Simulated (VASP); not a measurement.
## GeI2: band edges, masses and strain

Aim: the gap of GeI2, the masses at its band edges and their response to strain. The start is a cell from a database of measured crystal structures.

Calculated with VASP 6.6.1; PBEsol; plane waves and PAW (Ge_d, I), in the first sound run; inputs show where later runs differ.

The database entry behind the starting cell has ideal inner coordinates that were not refined, so it need not match the best structure at ambient conditions.

### 1. Set-up

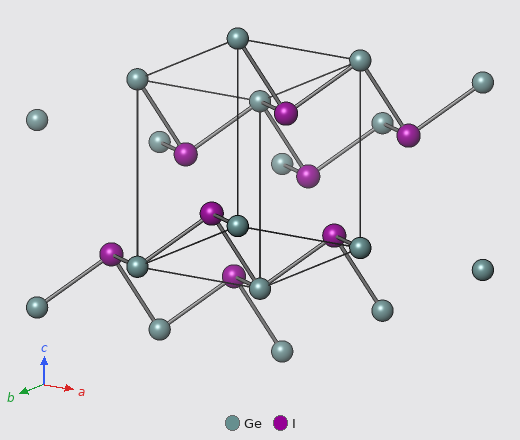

The cell as given, from a free direction (germanium teal, iodine purple). 2×2×1 cells are drawn. Bonds to atoms that aren't drawn are left out. Some periodic images of atoms are drawn too.

### 2. Relaxation of the atoms

The cell is kept as given; the atoms are relaxed first, so that no residual force shifts the band edges.

Input file INCAR:

```
SYSTEM = GeI2
PREC = Accurate
ENCUT = 410
EDIFF = 1E-06
NELM = 100
ISMEAR = 0
SIGMA = 0.02
LREAL = .FALSE.
ALGO = Normal
GGA = PS
NBANDS = 20
LORBIT = 11
LWAVE = .FALSE.
LCHARG = .FALSE.
KPAR = 4
IBRION = 2
NSW = 40
ISIF = 2
EDIFFG = -0.005
```

Input file POSCAR:

```
GeI2
1.0
    4.1300000360      0.0000000000      0.0000000000
   -2.0650000180      3.5766849490      0.0000000000
    0.0000000000      0.0000000000      6.7900000000
Ge I
1 2
Direct
    0.0000000000      0.0000000000      0.0000000000
    0.3333333330      0.6666666670      0.2500000000
    0.6666666670      0.3333333330      0.7500000000
```

Input file KPOINTS:

```
Automatic mesh
0
Gamma
8 8 4
0 0 0
```

The projector-augmented-wave data sets are Ge_d and I (PBE family, release 64).

On the command line:

```
mpirun -np 4 vasp_std
```

What it wrote:

```text
[banner, memory and clock lines left out]
running    4 mpi-ranks, on    1 nodes
 distrk:  each k-point on    1 cores,    4 groups
 distr:  one band on    1 cores,    1 groups

 POSCAR found type information on POSCAR GeI
 POSCAR found :  2 types and       3 ions
|                                                                             |
|               ----> ADVICE to this user running VASP <----                  |
|                                                                             |
|     You enforced a specific xc type in the INCAR file but a different       |
|     [... a line on the potential file left out ...]
|     I HOPE YOU KNOW WHAT YOU ARE DOING!                                     |
|                                                                             |

 LDA part: xc-table for (Slater+PW92), standard interpolation
 POSCAR, INCAR and KPOINTS ok, starting setup
 FFT: planning ... GRIDC
 FFT: planning ... GRID_SOFT
 FFT: planning ... GRID
 WAVECAR not read
 entering main loop
       N       E                     dE             d eps       ncg     rms          rms(c)
DAV:   1     0.195583870198E+03    0.19558E+03   -0.11309E+04  1644   0.182E+03
DAV:   2     0.162575532362E+02   -0.17933E+03   -0.17095E+03  1640   0.480E+02
DAV:   3    -0.839256822872E+01   -0.24650E+02   -0.24338E+02  1668   0.116E+02
DAV:   4    -0.939962035000E+01   -0.10071E+01   -0.10063E+01  1644   0.267E+01
DAV:   5    -0.943449372380E+01   -0.34873E-01   -0.34872E-01  1940   0.522E+00    0.556E+00
DAV:   6    -0.940747252378E+01    0.27021E-01   -0.74381E-02  1780   0.216E+00    0.357E+00
DAV:   7    -0.940695553792E+01    0.51699E-03   -0.46090E-02  1612   0.114E+00    0.301E-01
DAV:   8    -0.940595044501E+01    0.10051E-02   -0.56071E-03  1640   0.651E-01    0.234E-01
DAV:   9    -0.940604846519E+01   -0.98020E-04   -0.72979E-04  1596   0.157E-01    0.416E-02
DAV:  10    -0.940604322383E+01    0.52414E-05   -0.38713E-05  1660   0.559E-02    0.134E-02
DAV:  11    -0.940604681883E+01   -0.35950E-05   -0.59841E-06  1576   0.150E-02    0.322E-03
DAV:  12    -0.940604695462E+01   -0.13579E-06   -0.26374E-07  1072   0.472E-03
   1 F= -.94060470E+01 E0= -.94060470E+01  d E =-.940605E+01
 curvature:   0.00 expect dE= 0.000E+00 dE for cont linesearch  0.000E+00
 trial: gam= 0.00000 g(F)=  0.835E-02 g(S)=  0.000E+00 ort = 0.000E+00 (trialstep = 0.100E+01)
 search vector abs. value=  0.835E-02
 bond charge predicted
       N       E                     dE             d eps       ncg     rms          rms(c)
DAV:   1    -0.941236671313E+01   -0.63199E-02   -0.28289E-01  1408   0.206E+00    0.192E-01
DAV:   2    -0.941333689855E+01   -0.97019E-03   -0.11054E-02  1612   0.562E-01    0.584E-02
DAV:   3    -0.941332985100E+01    0.70476E-05   -0.21105E-04  1724   0.104E-01    0.378E-02
DAV:   4    -0.941332399204E+01    0.58590E-05   -0.20327E-05  1704   0.247E-02    0.147E-02
DAV:   5    -0.941332240944E+01    0.15826E-05   -0.26415E-06  1452   0.964E-03    0.370E-03
DAV:   6    -0.941332208293E+01    0.32651E-06   -0.36533E-07   944   0.408E-03
   2 F= -.94133221E+01 E0= -.94133221E+01  d E =-.727513E-02
[...]
3 F= -.94225417E+01 E0= -.94225417E+01  d E =-.164948E-01
 curvature:  -1.95 expect dE=-0.796E-05 dE for cont linesearch -0.796E-05
 ZBRENT: extrapolating
 opt :   3.9875  next Energy=    -9.422550 (dE=-0.165E-01)
 bond charge predicted
       N       E                     dE             d eps       ncg     rms          rms(c)
DAV:   1    -0.942254232017E+01    0.60320E-07   -0.22619E-03  1428   0.184E-01    0.232E-02
DAV:   2    -0.942255014186E+01   -0.78217E-05   -0.90056E-05  1620   0.496E-02    0.272E-03
DAV:   3    -0.942255006618E+01    0.75685E-07   -0.16650E-06  1260   0.968E-03
   4 F= -.94225501E+01 E0= -.94225501E+01  d E =-.165031E-01
 curvature:  -2.01 expect dE=-0.278E-08 dE for cont linesearch -0.278E-08
 trial: gam= 0.00000 g(F)=  0.138E-08 g(S)=  0.000E+00 ort =-0.340E-05 (trialstep = 0.160E+01)
 search vector abs. value=  0.148E-08
 reached required accuracy - stopping structural energy minimisation
```

The job ended after 20 s (4 MPI ranks of Intel Xeon 6975P-C (Granite Rapids), shared host; peak memory 0.87 GiB).

The logs omit lines about the potential files and the build; timing stands in the text.

OUTCAR, selected parts (step 2):

```text
ion  position               nearest neighbor table
   1  0.000  0.000  0.000-   2 2.93   3 2.93   3 2.93   2 2.93   3 2.93   2 2.93
   2  0.333  0.667  0.250-   1 2.93   1 2.93   1 2.93
   3  0.667  0.333  0.750-   1 2.93   1 2.93   1 2.93

  LATTYP: Found a hexagonal cell.
 ALAT       =     4.1300000360
 C/A-ratio  =     1.6440677823

 Subroutine GETGRP returns: Found 12 space group operations
 (whereof 12 operations were pure point group operations)

The static configuration has the point symmetry D_3d.

 Found     35 irreducible k-points:

   k-points           NKPTS =     35   k-points in BZ     NKDIM =     35   number of bands    NBANDS=     20

   dimension x,y,z NGX =    28 NGY =   28 NGZ =   48
   dimension x,y,z NGXF=    56 NGYF=   56 NGZF=   96

   ENCUT  =  410.0 eV  30.13 Ry    5.49 a.u.   6.82  6.82 11.21*2*pi/ulx,y,z

   NELECT =      28.0000    total number of electrons

 k-points in reciprocal lattice and weights: Automatic mesh
   0.00000000  0.00000000  0.00000000       0.004
   0.12500000  0.00000000  0.00000000       0.023
   0.25000000  0.00000000  0.00000000       0.023
   0.37500000  0.00000000  0.00000000       0.023
   0.50000000  0.00000000  0.00000000       0.012
   0.12500000  0.12500000  0.00000000       0.023
   0.25000000  0.12500000  0.00000000       0.047
   0.37500000  0.12500000  0.00000000       0.047
   0.25000000  0.25000000  0.00000000       0.023
[...]
0.25000000  0.25000000  0.50000000       0.023
   0.37500000  0.25000000  0.50000000       0.023

 average (electrostatic) potential at core
       1 -74.9461       2 -91.6602       3 -91.6602

 E-fermi :   3.9301

 k-point     1 :       0.0000    0.0000    0.0000
  band No.  band energies     occupation
    ...
     10       2.4958      2.00000
     11       2.4958      2.00000
     12       2.5256      2.00000
     13       2.6003      2.00000
     14       2.6003      2.00000
     15       5.9258      0.00000
     16       6.4035      0.00000
     17       6.4035      0.00000
     18      10.1250      0.00000
     19      10.7173      0.00000
    ...

 k-point     2 :       0.1250    0.0000    0.0000
  band No.  band energies     occupation
    ...
     10       1.8596      2.00000
     11       2.0390      2.00000
     12       2.6744      2.00000
     13       2.8052      2.00000
     14       3.5206      2.00000
     15       6.0633      0.00000
     16       6.5043      0.00000
     17       6.5420      0.00000
     18       9.9885      0.00000
     19      10.3932      0.00000
    ...

 k-point     3 :       0.2500    0.0000    0.0000
  band No.  band energies     occupation
    ...
     10       0.9205      2.00000
     11       1.5126      2.00000
     12       2.4933      2.00000
     13       2.7703      2.00000
     14       3.4378      2.00000
     15       6.1413      0.00000
     16       6.7654      0.00000
     17       7.1620      0.00000
     18       9.0092      0.00000
     19      10.7740      0.00000
    ...

  Total        0.5782047      0.5782047      0.2695153      0.0000000     -0.0000000      0.0000000
  in kB        9.2361658      9.2361658      4.3052023      0.0000000     -0.0000000      0.0000000
  external PRESSURE =       7.5925113 kB  Pullay stress =       0.0000000 kB

  energy-cutoff  :      410.00
  volume of cell :      100.30
      direct lattice vectors                 reciprocal lattice vectors
     4.130000036  0.000000000  0.000000000     0.242130748  0.139794253  0.000000000
    -2.065000018  3.576684949  0.000000000     0.000000000  0.279588506  0.000000000
     0.000000000  0.000000000  6.790000000     0.000000000  0.000000000  0.147275405

 POSITION                                       TOTAL-FORCE (eV/Angst)
 -----------------------------------------------------------------------------------
      4.13000      0.00000      6.79000        -0.000000      0.000000     -0.000000
     -0.00000      2.38446      1.75409        -0.000000     -0.000000     -0.000120
      2.06500      1.19223      5.03591         0.000000      0.000000      0.000120
 -----------------------------------------------------------------------------------
    total drift:                                0.000000     -0.000000      0.000000

  FREE ENERGIE OF THE ION-ELECTRON SYSTEM (eV)
  ---------------------------------------------------
  free  energy   TOTEN  =        -9.4225500662 eV

  energy  without entropy=       -9.4225500662  energy(sigma->0) =       -9.42255007

 reached required accuracy - stopping structural energy minimisation

 total charge
# of ion       s       p       d       tot
------------------------------------------
    1        1.395   0.657  10.022  12.074
    2        1.519   2.725   0.022   4.266
    3        1.519   2.725   0.022   4.266
--------------------------------------------------
tot          4.433   6.107  10.065  20.606

[... 3 further parts left out ...]
```

The gap is read on the k-mesh alone, so it is an upper bound where the band edges lie off the mesh. The PAW data sets were made with PBE, which is usual practice but a small mismatch for other functionals. The run keeps the 12 symmetry operations of its start, so it cannot find a distortion of lower symmetry.

Relaxation path:

```csv
step,energy less that of the first step (eV),largest force (eV/Å)
1,0.0000,0.2942
2,-0.0073,0.2187
3,-0.0165,0.0065
4,-0.0165,0.0001
```

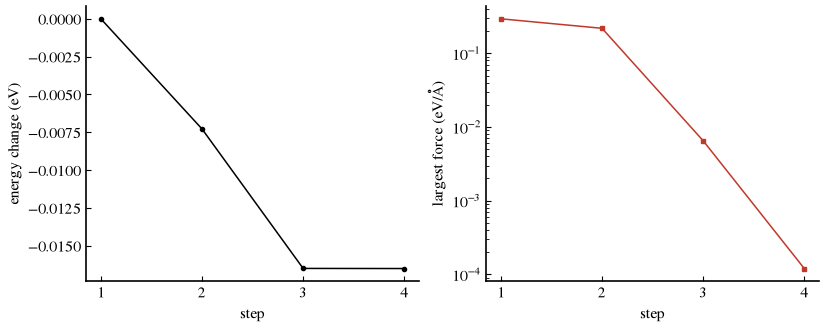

Energy and largest force along the relaxation.

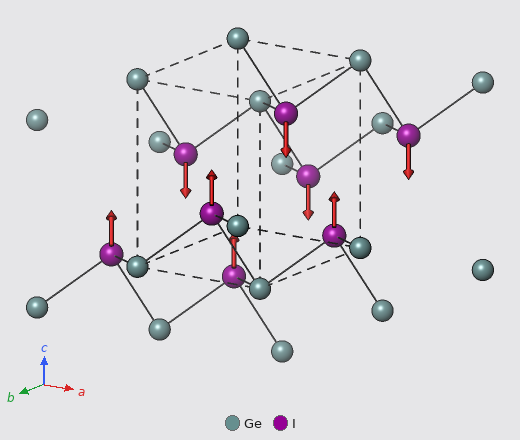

Displacements in the relaxation, exaggerated; the longest in the cell stands for 0.06 Å. Bonds to atoms that aren't drawn are left out. 2×2×1 cells are drawn. Some periodic images of atoms are drawn too.

The atoms that moved most (Å):

```csv
atom,dx,dy,dz,length
I2,0.000,0.000,0.057,0.057
I3,0.000,0.000,-0.057,0.057
```

Final coordinates:

```cif
data_structure
_symmetry_space_group_name_H-M 'P 1'
_symmetry_Int_Tables_number 1
_cell_length_a 4.1300
_cell_length_b 4.1300
_cell_length_c 6.7900
_cell_angle_alpha 90.000
_cell_angle_beta 90.000
_cell_angle_gamma 120.000
_cell_volume 100.30
loop_
_atom_site_label
_atom_site_type_symbol
_atom_site_fract_x
_atom_site_fract_y
_atom_site_fract_z
_atom_site_occupancy
Ge1 Ge 0.00000 0.00000 0.00000 1
I2 I 0.33333 0.66667 0.25833 1
I3 I 0.66667 0.33333 0.74167 1
```

Numbers from this step:

| Item | Value |
| --- | --- |
| electronic cycles | 27 |
| electrons | 28 |
| bands | 20 |
| irreducible k-points | 35 |
| symmetry operations | 12 |
| free energy (TOTEN) | -9.423 eV |
| Fermi energy | 3.930 eV |
| pressure | 0.7593 GPa |
| metallic | no |
| valence top at k | 0, 0, 0.5 |
| conduction bottom at k | 0, 0, 0.5 |
| least direct gap at k | 0, 0, 0.5 |
| gap on the k-mesh | 1.808 eV |
| least direct gap on the k-mesh | 1.808 eV |

The relaxation ends 5.5 meV an atom lower, with a largest force of 1.2e-4 eV/Å.

(Part 1 of 10 ends here.)

[Lines on the potential files, build, host, timing and source positions are cut from VASP's logs without a mark.]

[Logs are printed without paths, hosts, clocks, repeated set-up lines and the standing remarks that a program may print on its own settings, such as how far it seeks lower states.]

[Hosts, paths, dates, database ids (printed as entryN), source tags and the programs' standing remarks are cut or masked in the printed files.]

[In band tables of VASP the shares of atoms and orbitals are scaled to a sum of 1 inside the atoms' spheres.]
